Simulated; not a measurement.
Run report: CH7ClOSi, geometry relaxation (part 1 of 2)

System: CH7ClOSi.
Method: RKS PBE0-D4/def2-TZVP.

The geometry is a transition state displaced along its imaginary mode. The reaction was set up to form Si1–O7 and H2–H6 and to break Si1–H2 and H6–O7 (atoms counted from 1 in the order of the input); sticks are drawn by distance alone. Figures and captions count atoms from 1; the log counts them from 0 in places.

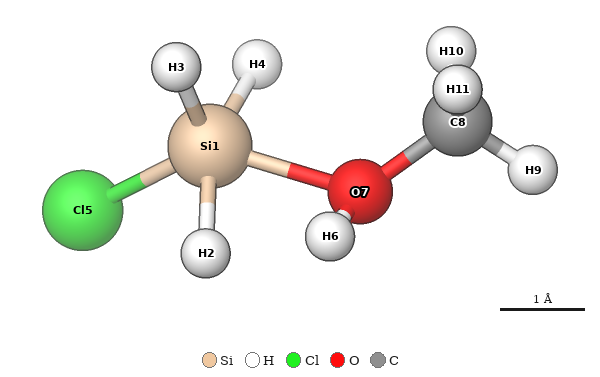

Figure 1. The starting structure (ball-and-stick view, seen at a tilt; atoms are numbered from 1 in the order of the input). Bond lengths as drawn: Cl–Si 2.06 Å, C–H 1.08 to 1.09 Å, C–O 1.45 Å, H–O 0.88 Å, H–Si 1.50 to 1.55 Å and O–Si 1.89 Å.

### Input
```yaml
crystal:
  periodic: [false, false, false]
  atoms:
    - {symbol: Si, position_ang: [-0.460785, -0.514748, -1.149525]}
    - {symbol: H, position_ang: [0.993350, -0.353981, -1.659210]}
    - {symbol: H, position_ang: [-0.309988, -1.956778, -0.749123]}
    - {symbol: H, position_ang: [-1.754569, -0.125932, -0.412023]}
    - {symbol: Cl, position_ang: [-1.153940, -0.142596, -3.057695]}
    - {symbol: H, position_ang: [1.159146, 0.310318, -0.329642]}
    - {symbol: O, position_ang: [0.442522, 0.565970, 0.111849]}
    - {symbol: C, position_ang: [0.312502, 0.557268, 1.551879]}
    - {symbol: H, position_ang: [0.694468, 1.492192, 1.947349]}
    - {symbol: H, position_ang: [-0.755811, 0.467037, 1.770692]}
    - {symbol: H, position_ang: [0.833105, -0.298749, 1.975349]}
basis:
  gaussian: {orbitals: def2-TZVP}
hamiltonian: {xc: pbe0, dispersion: d4}
relax: {f_tol: 0.005, max_steps: 200}
```

Run on 4 threads of Arm Neoverse V1, 23 GiB of memory available, shared host.

Command:
```bash
dft run in.yaml --threads 4 --pin off --events-out ev --progress --plain --max-ram 9574MiB
```

### Log
```
Functional definition: PBE0
  name "PBE0"
  cite "Adamo & Barone, J. Chem. Phys. 110, 6158 (1999) doi:10.1063/1.478522"
  cite "Perdew, Burke & Ernzerhof, Phys. Rev. Lett. 77, 3865 (1996) doi:10.1103/PhysRevLett.77.3865"
  parent pbe
  parameter a = 0.25
  parameter kappa = 0.804
  parameter beta = 0.06672455060314922
  exchange = (1 - a)*pbe_x(kappa = kappa, mu = beta*pi^2/3) + a*exact_x
  correlation = pbe_c(beta = beta)
1175 factors; their error is unknown
mean field evaluation 1: about -23585.0791 eV, gradient 4.3e1 eV
mean field evaluation 2: about -23583.4701 eV, gradient 5.3e1 eV
mean field evaluation 4: about -23588.5338 eV, gradient 2.3e0 eV
mean field evaluation 8: about -23588.5461 eV, gradient 2.5e-2 eV
mean field evaluation 16: about -23588.6127 eV, gradient 5.9e-5 eV
mean field -23588.61267607 eV, -866.8655269097 hartree, gradient 5.9e-5 eV, S^2 0.000000; 0 other end points of the search recorded, 0 dependent functions left out
the calculation of the forces begins
reference -23588.61270672 eV, -866.8655280360 hartree; 26, 26 occupied and 152, 152 virtual orbitals, 1175 factors
relax step   1: F+E_penalty+E_count = -23588.78638606 eV  Δ(F+E_penalty+E_count) = +0.000e0 eV  max|allowed force component| = 6.206e0 eV/Å  Δτ_max = 0.0000 Å  (27 SCF iters, accepted)
these checks for a lower state are left out or cut short: starts, cluster_reference, orbital_swaps, neighbouring_geometries, increment
1175 factors; their error is unknown
mean field -23589.16782397 eV, -866.8859282186 hartree, gradient 9.5e-6 eV, S^2 0.000000; 0 other end points of the search recorded, 0 dependent functions left out
[... from here on the field's lines of each further geometry are left out, up to the last ...]
relax step   2: F+E_penalty+E_count = -23589.33821861 eV  Δ(F+E_penalty+E_count) = -5.518e-1 eV  max|allowed force component| = 1.007e0 eV/Å  Δτ_max = 0.1797 Å  (30 SCF iters, accepted)
relax step   3: F+E_penalty+E_count = -23589.58248116 eV  Δ(F+E_penalty+E_count) = -2.443e-1 eV  max|allowed force component| = 1.673e0 eV/Å  Δτ_max = 0.1946 Å  (30 SCF iters, accepted)
relax step   4: F+E_penalty+E_count = -23589.81853202 eV  Δ(F+E_penalty+E_count) = -2.361e-1 eV  max|allowed force component| = 2.108e0 eV/Å  Δτ_max = 0.1918 Å  (29 SCF iters, accepted)
relax step   5: F+E_penalty+E_count = -23590.05820390 eV  Δ(F+E_penalty+E_count) = -2.397e-1 eV  max|allowed force component| = 1.166e0 eV/Å  Δτ_max = 0.1955 Å  (29 SCF iters, accepted)
relax step   6: F+E_penalty+E_count = -23590.22109992 eV  Δ(F+E_penalty+E_count) = -1.629e-1 eV  max|allowed force component| = 3.851e-1 eV/Å  Δτ_max = 0.1932 Å  (30 SCF iters, accepted)
relax step   7: F+E_penalty+E_count = -23590.29214461 eV  Δ(F+E_penalty+E_count) = -7.104e-2 eV  max|allowed force component| = 1.540e-1 eV/Å  Δτ_max = 0.1998 Å  (29 SCF iters, accepted)
relax step   8: F+E_penalty+E_count = -23590.23990770 eV  Δ(F+E_penalty+E_count) = +5.224e-2 eV  max|allowed force component| = 8.930e-1 eV/Å  Δτ_max = 0.2000 Å  (29 SCF iters, rejected (line search))
relax step   9: F+E_penalty+E_count = -23590.30281288 eV  Δ(F+E_penalty+E_count) = -1.067e-2 eV  max|allowed force component| = 3.628e-2 eV/Å  Δτ_max = 0.1000 Å  (28 SCF iters, accepted)
relax step  10: F+E_penalty+E_count = -23590.30685188 eV  Δ(F+E_penalty+E_count) = -4.039e-3 eV  max|allowed force component| = 1.339e-1 eV/Å  Δτ_max = 0.0975 Å  (29 SCF iters, accepted)
relax step  11: F+E_penalty+E_count = -23590.30973699 eV  Δ(F+E_penalty+E_count) = -2.885e-3 eV  max|allowed force component| = 1.925e-1 eV/Å  Δτ_max = 0.0969 Å  (29 SCF iters, accepted)
relax step  12: F+E_penalty+E_count = -23590.31280986 eV  Δ(F+E_penalty+E_count) = -3.073e-3 eV  max|allowed force component| = 1.799e-1 eV/Å  Δτ_max = 0.0728 Å  (29 SCF iters, accepted)
relax step  13: F+E_penalty+E_count = -23590.31356928 eV  Δ(F+E_penalty+E_count) = -7.594e-4 eV  max|allowed force component| = 1.831e-1 eV/Å  Δτ_max = 0.1524 Å  (28 SCF iters, accepted)
relax step  14: F+E_penalty+E_count = -23590.31614980 eV  Δ(F+E_penalty+E_count) = -2.581e-3 eV  max|allowed force component| = 1.029e-1 eV/Å  Δτ_max = 0.0402 Å  (31 SCF iters, accepted)
relax step  15: F+E_penalty+E_count = -23590.31719434 eV  Δ(F+E_penalty+E_count) = -1.045e-3 eV  max|allowed force component| = 5.221e-2 eV/Å  Δτ_max = 0.0685 Å  (29 SCF iters, accepted)
relax step  16: F+E_penalty+E_count = -23590.31773351 eV  Δ(F+E_penalty+E_count) = -5.392e-4 eV  max|allowed force component| = 5.374e-2 eV/Å  Δτ_max = 0.0472 Å  (29 SCF iters, accepted)
relax step  17: F+E_penalty+E_count = -23590.31807683 eV  Δ(F+E_penalty+E_count) = -3.433e-4 eV  max|allowed force component| = 2.701e-2 eV/Å  Δτ_max = 0.0212 Å  (30 SCF iters, accepted)
relax step  18: F+E_penalty+E_count = -23590.31814567 eV  Δ(F+E_penalty+E_count) = -6.884e-5 eV  max|allowed force component| = 4.365e-3 eV/Å  Δτ_max = 0.0068 Å  (31 SCF iters, accepted)
relax step  19: F+E_penalty+E_count = -23590.31815383 eV  Δ(F+E_penalty+E_count) = -8.165e-6 eV  max|allowed force component| = 3.200e-3 eV/Å  Δτ_max = 0.0056 Å  (31 SCF iters, accepted)
the calculation of the forces begins
reference -23590.16093289 eV, -866.9224242985 hartree; 26, 26 occupied and 152, 152 virtual orbitals, 1175 factors
relax step  20: F+E_penalty+E_count = -23590.31815644 eV  Δ(F+E_penalty+E_count) = -2.608e-6 eV  max|allowed force component| = 2.679e-3 eV/Å  Δτ_max = 0.0057 Å  (31 SCF iters, accepted)
1175 factors; their error is unknown
mean field evaluation 160: about -23589.9628 eV, gradient 8.7e0 eV
```

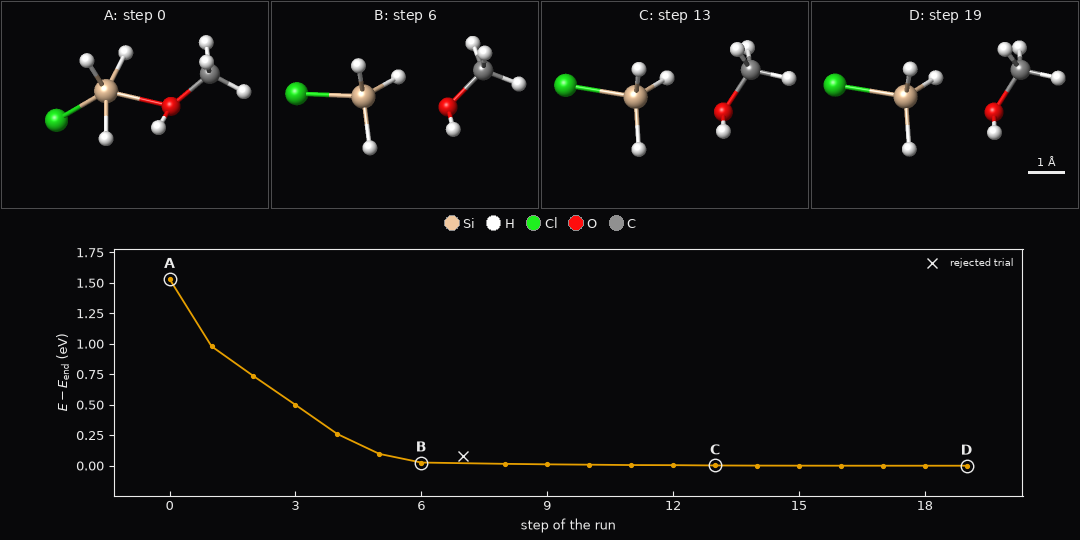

Figure 2. Frames of the relaxation (ball-and-stick view, seen at a tilt) above the curves, on which the letters mark them (the first geometry is step 0 here and step 1 in the log).

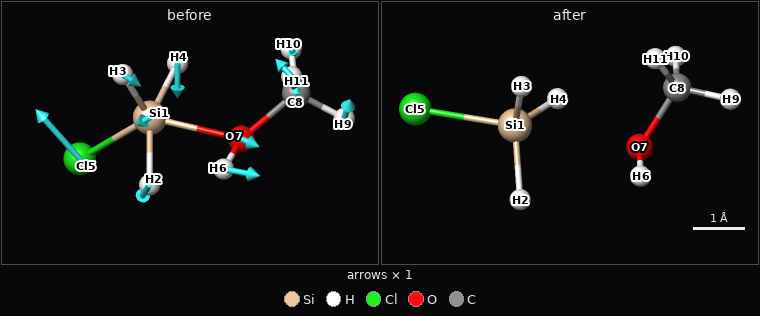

Figure 3. Before (left) and after (right) the relaxation, at one scale (ball-and-stick view, seen at a tilt). The teal arrows give the displacements, at true length. The atom that moves furthest after the best rigid fit is Cl5 (1.40 Å). By element the largest moves are Cl 1.40 Å, H 0.89 Å, O 0.43 Å, Si 0.39 Å, C 0.16 Å. Distances before and after: Si1–O7 1.891 → 2.604 Å, H6–O7 0.880 → 0.960 Å, Si1–H2 1.549 → 1.477 Å, Si1–H4 1.539 → 1.476 Å. Bonds break: Si1–O7 (1.89 → 2.60 Å). Among the angles that change: H2–Si1–H4 157.0° → 114.3°, H2–Si1–H3 95.3° → 113.4°, H6–O7–C8 124.8° → 109.1°. After 19 geometry steps the energy has fallen by 1.532 eV. Largest force component: 6.2 eV/Å at the start, 0.0027 eV/Å at the end. The line search rejected the trial step at point 7 (counted from 0) and went back. (Atoms are counted from 1 in the order of the input.)

```
mean field -23590.16089968 eV, -866.9224230778 hartree, gradient 1.5e-5 eV, S^2 0.000000; 1 other end points of the search recorded, 0 dependent functions left out
the calculation of the forces begins
reference -23590.16093289 eV, -866.9224242985 hartree; 26, 26 occupied and 152, 152 virtual orbitals, 1175 factors
Total energy: -23590.31818966 eV, -866.9282033779 hartree
Atom 0 at    -0.573499    -0.469668    -1.528794 Å, force     0.000786     0.001224    -0.002108 eV/Å
Atom 1 at     0.586382     0.145357    -2.206602 Å, force     0.000632     0.000739     0.001514 eV/Å
Atom 2 at    -0.201532    -1.568116    -0.609794 Å, force    -0.000480    -0.001263    -0.000439 eV/Å
Atom 3 at    -1.509166     0.500997    -0.926823 Å, force     0.000009     0.000435     0.001006 eV/Å
Atom 4 at    -1.653815    -1.395146    -3.048486 Å, force    -0.000871    -0.001549     0.000076 eV/Å
Atom 5 at     1.704098     0.494334     0.283939 Å, force     0.000229    -0.000114     0.000440 eV/Å
Atom 6 at     0.773976     0.723822     0.352341 Å, force    -0.000061     0.000652    -0.002679 eV/Å
Atom 7 at     0.323722     0.441572     1.664261 Å, force    -0.002047    -0.000576     0.001207 eV/Å
Atom 8 at     0.868535     1.028404     2.409969 Å, force     0.001005     0.000662     0.001097 eV/Å
Atom 9 at    -0.728668     0.721628     1.704017 Å, force     0.000470     0.000421    -0.000275 eV/Å
Atom 10 at     0.409966    -0.623183     1.905872 Å, force     0.000328    -0.000631     0.000163 eV/Å
Dipole moment:     0.511291     0.161163     0.723061 e Å
```

### Trajectory as extended XYZ (Å, eV, eV/Å), 20 frames, from step=1 to step=20
```
11
Properties=species:S:1:pos:R:3:forces:R:3 step=1 energy=-23588.78639
Si   -0.4608   -0.5147   -1.1495   -0.7433  -0.7329  -0.1736
H     0.9933   -0.3540   -1.6592   -0.1309  -0.0328  -0.2297
H    -0.3100   -1.9568   -0.7491   -0.1438   0.1288  -0.0329
H    -1.7546   -0.1259   -0.4120    0.5727   0.0082  -0.2734
Cl   -1.1539   -0.1426   -3.0577   -0.4807  -0.0719  -0.5972
H     1.1591    0.3103   -0.3296    6.2055  -1.3918  -2.0875
O     0.4425    0.5660    0.1118   -5.6352   2.1347   3.9190
C     0.3125    0.5573    1.5519    0.0036  -0.1573  -0.3548
H     0.6945    1.4922    1.9473    0.0906   0.0866   0.0332
H    -0.7558    0.4670    1.7707    0.1556   0.0494  -0.1988
H     0.8331   -0.2987    1.9753    0.1059  -0.0210  -0.0044
11
Properties=species:S:1:pos:R:3:forces:R:3 step=2 energy=-23589.33822
Si   -0.4260   -0.5096   -1.1890   -0.9382  -0.4941  -0.5806
H     0.9887   -0.3550   -1.7955   -0.3238   0.2559   0.3410
H    -0.3595   -1.9492   -0.7716    0.0593   0.1240  -0.0141
H    -1.6621   -0.0407   -0.4553    0.2568   0.0746  -0.1088
Cl   -1.3046   -0.2356   -3.0885   -0.0743  -0.1889  -0.1578
H     1.3065    0.3296   -0.2454    1.0075   0.2245   0.6197
O     0.4650    0.5477    0.1672   -0.2362   0.1027   0.1119
C     0.2926    0.5522    1.5925    0.2150  -0.1391  -0.2748
H     0.6306    1.5103    1.9834   -0.0058  -0.0081   0.0488
H    -0.7777    0.4243    1.7630    0.0823   0.0209  -0.0404
H     0.8464   -0.2742    2.0390   -0.0426   0.0276   0.0550
11
Properties=species:S:1:pos:R:3:forces:R:3 step=3 energy=-23589.58248
Si   -0.4647   -0.4989   -1.2272   -0.3768  -0.3726  -0.8774
H     0.9194   -0.2466   -1.7798   -0.2296   0.1394  -0.2166
H    -0.3874   -1.9244   -0.7933    0.0379   0.0413   0.0349
H    -1.6381    0.0366   -0.4856    0.0967   0.2664  -0.0171
Cl   -1.4007   -0.3799   -3.1524    0.0922  -0.2084   0.2745
H     1.4708    0.3445   -0.1422   -1.4979   0.4325   1.0957
O     0.5318    0.5042    0.1869    1.6731  -0.2914  -0.2901
C     0.2982    0.5341    1.5974    0.3028   0.0097  -0.1489
H     0.6015    1.5066    1.9895   -0.0458  -0.0630   0.0630
H    -0.7772    0.3952    1.7153    0.0631   0.0058   0.0438
H     0.8463   -0.2715    2.0913   -0.1157   0.0404   0.0384
11
Properties=species:S:1:pos:R:3:forces:R:3 step=4 energy=-23589.81853
Si   -0.4782   -0.4946   -1.2934   -0.5334  -0.3054  -0.8083
H     0.8397   -0.1643   -1.9087   -0.0856   0.2561   0.0778
H    -0.3861   -1.9023   -0.8147    0.0498   0.0831   0.0683
H    -1.5913    0.1503   -0.5436    0.1912   0.1922  -0.1088
Cl   -1.4852   -0.5477   -3.1911    0.0557  -0.1927   0.3141
H     1.5581    0.3616   -0.0091   -1.8951   0.2947   0.8067
O     0.5830    0.4669    0.2305    2.1085  -0.2736  -0.3144
C     0.3066    0.5217    1.6294    0.2005  -0.0454  -0.1663
H     0.5928    1.4985    2.0251   -0.0265  -0.0465   0.0333
H    -0.7718    0.3863    1.7161    0.0417   0.0048   0.0672
H     0.8324   -0.2765    2.1594   -0.1069   0.0328   0.0305
11
Properties=species:S:1:pos:R:3:forces:R:3 step=5 energy=-23590.05820
Si   -0.5059   -0.4965   -1.3798   -0.3372  -0.2808  -0.6656
H     0.7941   -0.0571   -1.9492   -0.1929   0.1488  -0.0728
H    -0.3757   -1.8670   -0.8183    0.0406   0.0684  -0.0002
H    -1.5315    0.2468   -0.6254    0.0387   0.2312  -0.0471
Cl   -1.5890   -0.7118   -3.2138    0.2132  -0.1336   0.3600
H     1.6047    0.3674    0.1028   -0.9889   0.1038   0.3236
O     0.6373    0.4370    0.2614    1.1656  -0.0904   0.1952
C     0.3194    0.5069    1.6485    0.0700  -0.0662  -0.2010
H     0.5943    1.4832    2.0517    0.0142  -0.0004   0.0461
H    -0.7617    0.3816    1.7137    0.0266   0.0051   0.0348
H     0.8140   -0.2905    2.2082   -0.0499   0.0141   0.0270
```

The PBE0-D4/def2-TZVP run behind this (11 atoms in its input) took 54 s of wall time on 4 threads of Arm Neoverse V1. The machine was shared, so the time is rough. The program was a development build.
